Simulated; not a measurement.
## Single-point calculation of MnRh

MnRh (P4/mmm, 4 atoms in the cell), computed with DFT, PBE, PAW with the program's default frozen-core files, scalar-relativistic, spin-polarised.

The structure derives from an entry of the Crystallography Open Database. It belongs to a series of runs on one base structure; here: parallel moments, PAW files. Figures and captions count atoms from 1; the log counts them from 0 in places.

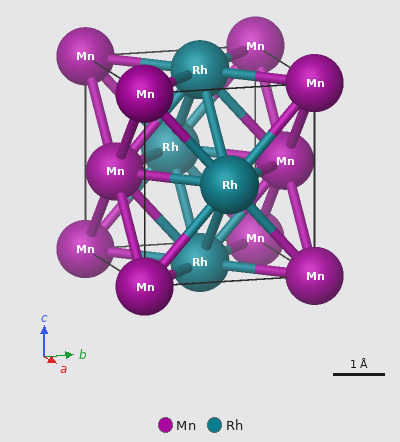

*The structure as given in the input (ball-and-stick view of the cell of the calculation, seen slightly off an axis).*

Near neighbours in the crystal (not all of them lie inside the picture): Mn has 4 Mn at 2.78 Å and 8 Rh at 2.65 Å; Rh has 8 Mn at 2.65 Å and 4 Rh at 2.78 Å.

Input file:
```yaml
crystal:
  lattice:
    - [2.7789296501, 2.7789296501, 0.0]
    - [0.0, 0.0, 3.56]
    - [2.7789296501, -2.7789296501, 0.0]
  atoms:
    - { symbol: Mn, position: [0.0, 0.0, 0.0], spin: 4.0 }
    - { symbol: Mn, position: [0.5, 0.0, 0.5], spin: 4.0 }
    - { symbol: Rh, position: [0.5, 0.5, 0.0] }
    - { symbol: Rh, position: [0.0, 0.5, 0.5] }
magnetization:
  spin_polarized: true
kpoints:
  mp_grid: { grid: [8, 9, 8] }
scf:
  occupations: { method: fermi_dirac, width: 0.05 }
  lower_state_search: "off"
hamiltonian:
  xc: pbe
  pseudopotentials: { kind: paw }
output:
  forces: true
  stress: true
  eigenvalues: true
```

Machine: 2 threads of Intel Xeon @ 2.90GHz (Ice Lake), 64 GiB of memory available, shared host.

Command:
```bash
dft run input.yaml --threads 2 --pin off --max-ram 6144MiB --backend cpu --events-out ev --progress --plain --runs-dir out
```

What the program printed:
```
Engine: dft, x86_64-unknown-linux-gnu
Pseudopotentials: kind: paw
Pseudopotential: Mn, paw, valence charge 15, recommended cutoff 420 eV (normal), Mn.paw
Pseudopotential: Rh, paw, valence charge 17, recommended cutoff 420 eV (normal), Rh.paw
Functional definition: PBE
  parameter kappa = 0.804
  parameter beta = 0.06672455060314922
  exchange = pbe_x(kappa = kappa, mu = beta*pi^2/3)
  correlation = pbe_c(beta = beta)
Crystal: 4 atoms, lattice volume = 54.984 Å³
Basis set: ecut = 420 eV, 1067 PW (Γ), exchange–correlation on 54×48×54 points (8 copies of the dense FFT grid, shifted against one another)
Bands: 44, of which v1, the nominal top of the filled ones, is band 32 counted from 1 (31 counted from 0)
Symmetry: 32 space group operations
Space group: P4/mmm (ITA 123), of the structure as read, at distance tolerance 3.8e-5 Å
Magnetic group: BNS 123.339 (UNI 999), of the structure as read, at distance tolerance 3.8e-5 Å
k-points: 75 of 576
Non-local potential: Mn, projectors of the file, l = 0: 3, l = 1: 2, l = 2: 3, l = 3: 1
Non-local potential: Rh, projectors of the file, l = 0: 3, l = 1: 2, l = 2: 2, l = 3: 1
PAW form: soft (Blöchl's): semilocal exchange-correlation on the pseudo side does not see the compensation charge
PAW one-centre angular grid: Mn, 590 points (default); XC on 64 Gauss nodes
PAW one-centre angular grid: Rh, 590 points (default); XC on 64 Gauss nodes
Initial density: superposition of atomic densities (chi_scale 0.1, normalization cell)
Starting moments: Σ|m| = 8 μB on 2 of 4 sites
Initial wavefunctions: pseudopotential atomic-orbital guess
Functional: x = pbe(κ = 0.804, μ = 0.2195149727645171), c = pbe(β = 0.06672455060314922)
SCF iter   1: F=—  HF=-20606.375351 eV  |F-HF|=—  |Δ(HF+E_count)|=         —  Δρ=1.39e-1 (↑8.86e-2 ↓1.39e-1)  dr2=3.45e1  dr2_m=1.64e0  M=5.444 μB ∫|m|=6.159 μB  β_m=0.30  ethr=3.10e-3  ⟨swp⟩=5.3  Hψ=21082  notcnv=0  defer=41
preconditioner: auto → Kerker (q_TF=auto, 2.798 Å⁻¹)  [metal: Δε(μ)=0.009 eV  Ē_g=7.571 eV  σ=0.050 eV  W_gap=0.04  n_scr=18 (ndim 8)  ℏωp=28.3 eV  f_vac=0.000  D(μ)=6.21/eV (n_scr^D=80)]
spin=Collinear: Kerker preconditioning applied to the charge; magnetization (m = ρ↑ − ρ↓) channel mixes plain (no charge-response kernel on spin).
SCF iter   2: F=—  HF=-20604.388203 eV  |F-HF|=—  |Δ(HF+E_count)|=    1.99e0  Δρ=8.58e-2 (↑8.58e-2 ↓3.00e-2)  dr2=6.29e0  dr2_m=5.10e-1  M=6.980 μB ∫|m|=7.221 μB  β_m=0.30  ethr=3.10e-3  ⟨swp⟩=3.0  Hψ=13391  notcnv=0  defer=447
SCF iter   3: F=—  HF=-20603.732752 eV  |F-HF|=—  |Δ(HF+E_count)|=   6.55e-1  Δρ=3.05e-2 (↑3.05e-2 ↓2.12e-2)  dr2=4.82e-1  dr2_m=1.92e-1  M=7.013 μB ∫|m|=7.315 μB  β_m=0.30  ethr=3.10e-3  ⟨swp⟩=2.4  Hψ=9995  notcnv=0  defer=464
SCF iter   4: F=—  HF=-20603.676049 eV  |F-HF|=—  |Δ(HF+E_count)|=   5.67e-2  Δρ=1.64e-2 (↑9.10e-3 ↓1.64e-2)  dr2=7.30e-2  dr2_m=5.41e-2  M=7.127 μB ∫|m|=7.378 μB  β_m=0.30  ethr=7.54e-4  ⟨swp⟩=2.3  Hψ=10145  notcnv=0  defer=466
SCF iter   5: F=—  HF=-20603.706834 eV  |F-HF|=—  |Δ(HF+E_count)|=   3.08e-2  Δρ=1.51e-2 (↑1.51e-2 ↓4.95e-3)  dr2=1.64e-1  dr2_m=3.35e-2  M=7.185 μB ∫|m|=7.412 μB  β_m=0.30  ethr=1.14e-4  ⟨swp⟩=2.3  Hψ=11933  notcnv=0  defer=469
SCF iter   6: F=—  HF=-20603.704225 eV  |F-HF|=—  |Δ(HF+E_count)|=   2.61e-3  Δρ=8.44e-3 (↑6.35e-3 ↓8.44e-3)  dr2=4.06e-3  dr2_m=2.71e-2  M=7.095 μB ∫|m|=7.343 μB  β_m=0.30  ethr=1.14e-4  ⟨swp⟩=2.4  Hψ=9123  notcnv=0  defer=469
Mixer restart at iter 6: flushing history
spin-set hold released at iteration 6 (the charge has settled, or the pull on large starting moments outlasts its swing): the magnetisation degrees of freedom join the quasi-Newton model from the next iteration; the mixer history was flushed
SCF iter   7: F=—  HF=-20603.710901 eV  |F-HF|=—  |Δ(HF+E_count)|=   6.68e-3  Δρ=6.59e-3 (↑5.83e-3 ↓6.59e-3)  dr2=9.03e-4  dr2_m=1.92e-2  M=7.072 μB ∫|m|=7.322 μB  β_m=0.54  ethr=6.34e-6  ⟨swp⟩=1.6  Hψ=7889  notcnv=0  defer=469
SCF iter   8: F=—  HF=-20603.725345 eV  |F-HF|=—  |Δ(HF+E_count)|=   1.44e-2  Δρ=5.56e-3 (↑1.58e-3 ↓5.56e-3)  dr2=2.88e-2  dr2_m=3.45e-3  M=6.951 μB ∫|m|=7.219 μB  β_m=0.51  ethr=1.41e-6  ⟨swp⟩=2.1  Hψ=12277  notcnv=0  defer=469
SCF iter   9: F=—  HF=-20603.724431 eV  |F-HF|=—  |Δ(HF+E_count)|=   9.14e-4  Δρ=1.74e-3 (↑1.74e-3 ↓9.98e-4)  dr2=2.09e-3  dr2_m=4.29e-4  M=6.923 μB ∫|m|=7.190 μB  β_m=0.76  ethr=1.41e-6  ⟨swp⟩=2.2  Hψ=12402  notcnv=0  defer=469
SCF iter  10: F=—  HF=-20603.724591 eV  |F-HF|=—  |Δ(HF+E_count)|=   1.60e-4  Δρ=5.59e-4 (↑5.59e-4 ↓4.73e-4)  dr2=3.45e-4  dr2_m=4.26e-5  M=6.909 μB ∫|m|=7.174 μB  β_m=0.88  ethr=1.41e-6  ⟨swp⟩=2.0  Hψ=9323  notcnv=0  defer=469
SCF iter  11: F=—  HF=-20603.724599 eV  |F-HF|=—  |Δ(HF+E_count)|=   8.66e-6  Δρ=2.66e-4 (↑2.66e-4 ↓1.90e-4)  dr2=1.31e-4  dr2_m=1.64e-6  M=6.906 μB ∫|m|=7.169 μB  β_m=0.84  ethr=5.39e-7  ⟨swp⟩=2.3  Hψ=8912  notcnv=0  defer=469
SCF iter  12: F=—  HF=-20603.724594 eV  |F-HF|=—  |Δ(HF+E_count)|=   5.26e-6  Δρ=1.29e-4 (↑1.26e-4 ↓1.29e-4)  dr2=4.85e-5  dr2_m=4.24e-7  M=6.906 μB ∫|m|=7.169 μB  β_m=0.84  ethr=2.04e-7  ⟨swp⟩=1.0  Hψ=6136  notcnv=0  defer=469
SCF iter  13: F=—  HF=-20603.724590 eV  |F-HF|=—  |Δ(HF+E_count)|=   3.73e-6  Δρ=1.96e-5 (↑1.96e-5 ↓9.81e-6)  dr2=6.95e-7  dr2_m=1.80e-8  M=6.907 μB ∫|m|=7.170 μB  β_m=0.80  ethr=7.58e-8  ⟨swp⟩=1.0  Hψ=6207  notcnv=0  defer=469
SCF iter  14: F=-20603.724590 eV  HF=-20603.724590 eV  |F-HF|=2.22e-8  |Δ(HF+E_count)|=   1.47e-8  Δρ=4.51e-6 (↑3.83e-6 ↓4.51e-6)  dr2=3.54e-8  dr2_m=6.95e-10  M=6.908 μB ∫|m|=7.170 μB  ethr=1.56e-10  ⟨swp⟩=8.3  Hψ=26341  notcnv=0
SCF 1 converged in 14 iterations: F = -20603.724590 eV  dr2 = 3.54e-8
  greatest PAW one-centre occupation: 1.001 electrons in one spin orbital (limit 2), on the Mn atom at site 1 (counted from 0), in its partial waves of l = 1
```

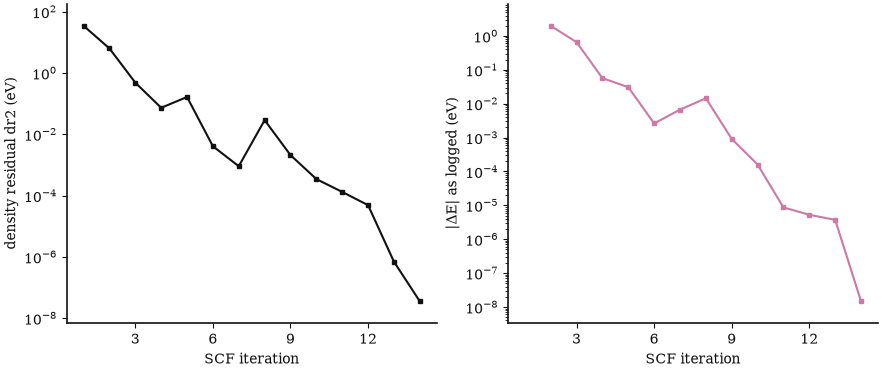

*Convergence of the self-consistent field: density residual dr2 and size of the energy change against the SCF iteration.*

The residual falls unevenly and jumps up by a factor of two or more 2 times on the way down.

```
SCF converged after 14 iterations
Magnetization: 6.9075 μB (35.4538 up, 28.5462 down)
Absolute magnetization: 7.1646 μB (∫|ρ↑−ρ↓|, with the PAW one-centre terms)
Spin contamination: 0.3513 ħ² per cell (⟨S²⟩ above its minimum at these occupations)
Per-site moments (μB) at R_I (Å): [(3.263522377994376, 1.093679399515088), (3.2635223779943745, 1.093679399515088), (0.1102160197955047, 1.093679399515088), (0.11021601979550472, 1.093679399515088)]
Free energy (F): -20603.724590 eV
Harris-Foulkes:  -20603.724590 eV  (|F-HF|=2.22e-8)
Internal energy: -20603.678497 eV  (E = F + TS)
E sigma→0 (E₀):  -20603.701543 eV
Entropy (-TS):   -0.046093 eV (-11.523 meV/atom)
Fermi energy:    18.970436 eV
--- Per-component energies (eV) ---
  E_band       = -633.208517
  E_kinetic    = 1750.533763
  E_local      = -6805.943496  (includes V_loc(G=0)·N_el)
  E_nonlocal   = 1199.250740
  E_hartree    = 2606.393182
  E_xc         = -670.074099
  E_vxc        = -846.652100  (∫ρ·V_xc dr)
  E_paw        = -9776.884561  (= ΣΔE_a)
  E_vpaw       = -1143.193602  (= ΣTr[D̂ρ^β])
  E_aug_tail   = 0.001707  (compensation charges beyond the density's cutoff)
  E_ewald      = -8906.955733
  E_smearing   = -0.046093  (= −TS)
  E_closure    = -0.000000  (closes the sum)
  Σ components = -20603.724590   (vs F -20603.724590, Δ=0.00e0)
--- Forces (eV/Å), atoms counted from 1 ---
  atom   1  Mn     0.00000000     0.00000000    -0.00000000
  atom   2  Mn    -0.00000000    -0.00000000    -0.00000000
  atom   3  Rh     0.00000000    -0.00000000    -0.00000000
  atom   4  Rh     0.00000000    -0.00000000    -0.00000000
  max |Σ_I F_I| component: 2.94e-28 eV/Å
--- Stress (GPa, compression-positive) ---
        3.791884       0.000000      -0.000000
        0.000000       3.791884       0.000000
       -0.000000       0.000000      -4.700030
  P = ⅓ Tr σ = 0.9612 GPa (9.612 kbar)
--- Band table (eV; the first three rows and the last of 150) ---
  k-point 0 ↑: bands = ["-61.9285", "-61.9032", "-59.5106", "-59.4629", "-30.7258", "-30.7258", "-30.6535", "-30.6150", "-30.6097", "-30.6097", "-27.4909", "-27.4909", "-27.4018", "-27.3646", "-27.2465", "-27.2465", "10.9617", "13.2307", "13.4562", "13.8009", "13.8064", "14.1831", "14.1831", "16.2375", "16.2375", "16.7859", "17.3796", "18.0551", "18.2638", "18.4330", "19.1023", "19.1813", "19.4518", "19.4518", "19.5688", "19.5688", "19.7515", "20.8149", "20.8149", "23.0066", "28.2128", "28.8189", "30.5232", "30.5232"]
  k-point 1 ↑: bands = ["-61.9274", "-61.9041", "-59.5088", "-59.4648", "-30.7213", "-30.7207", "-30.6516", "-30.6160", "-30.6141", "-30.6135", "-27.4835", "-27.4818", "-27.4011", "-27.3667", "-27.2577", "-27.2560", "11.1428", "13.3431", "13.5684", "13.8648", "13.9096", "14.2508", "14.2980", "16.1467", "16.3322", "16.8432", "17.3304", "17.9475", "18.0372", "18.3444", "18.9338", "18.9763", "19.0172", "19.1821", "19.3873", "19.4536", "19.5630", "20.1539", "21.6849", "23.6406", "28.4242", "29.4520", "30.0853", "30.2022"]
  k-point 2 ↑: bands = ["-61.9246", "-61.9067", "-59.5038", "-59.4701", "-30.7087", "-30.7067", "-30.6462", "-30.6266", "-30.6247", "-30.6190", "-27.4616", "-27.4557", "-27.3989", "-27.3725", "-27.2888", "-27.2829", "11.6645", "13.6118", "13.8737", "14.0351", "14.2162", "14.4475", "14.6396", "15.8944", "16.6104", "17.0140", "17.1409", "17.1532", "17.9217", "17.9993", "18.0386", "18.5817", "18.6020", "18.7024", "18.8712", "18.9102", "19.4607", "19.5467", "23.0656", "24.9966", "28.4737", "29.0031", "29.5624", "30.8954"]
  k-point 74 ↓: bands = ["-59.3676", "-59.3676", "-58.3293", "-58.3293", "-27.5724", "-27.5724", "-27.4663", "-27.4663", "-27.1273", "-27.1273", "-27.0518", "-27.0518", "-27.0247", "-27.0247", "-26.9838", "-26.9838", "13.8974", "13.8974", "14.5217", "14.5217", "16.6997", "16.6997", "17.0650", "17.0650", "17.3643", "17.3643", "19.2600", "19.2600", "19.4682", "19.4682", "19.6684", "19.6684", "20.3258", "20.3258", "21.3273", "21.3273", "21.3672", "21.3672", "21.7313", "21.7313", "27.0214", "27.0214", "27.5038", "27.5038"]
```

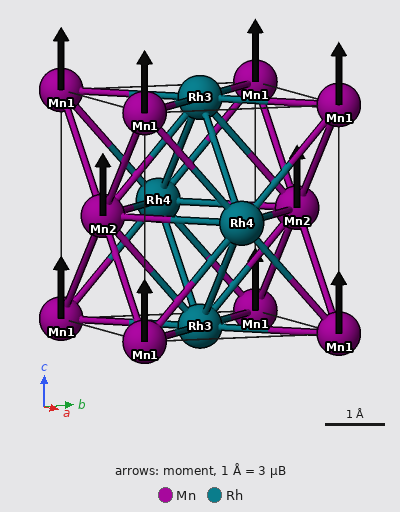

*Magnetic moments of the sites as black arrows (ball-and-stick view of the cell of the calculation, seen slightly off an axis; atoms are numbered from 1 in the order of the input); small moments hardly show. The run is collinear, so the axis drawn is arbitrary.*

Site moments: Mn1, Mn2 (3.26 μB); Rh3, Rh4 (0.11 μB). They are counted near the atoms and needn't add up to the moment of the cell.

Key numbers:

```csv
quantity,value
outcome,converged
space group (tolerance 0.01 Å),P4/mmm (123)
electrons treated,64
free energy,−20603.7246 eV
Fermi energy,18.970 eV
net moment of the cell,6.91 μB
integrated absolute moment,7.16 μB
pressure,0.96 GPa
largest force (length of the vector),under 0.001 eV/Å
wall time,11 s (CPU time 20 s)
peak memory,0.58 GiB
```
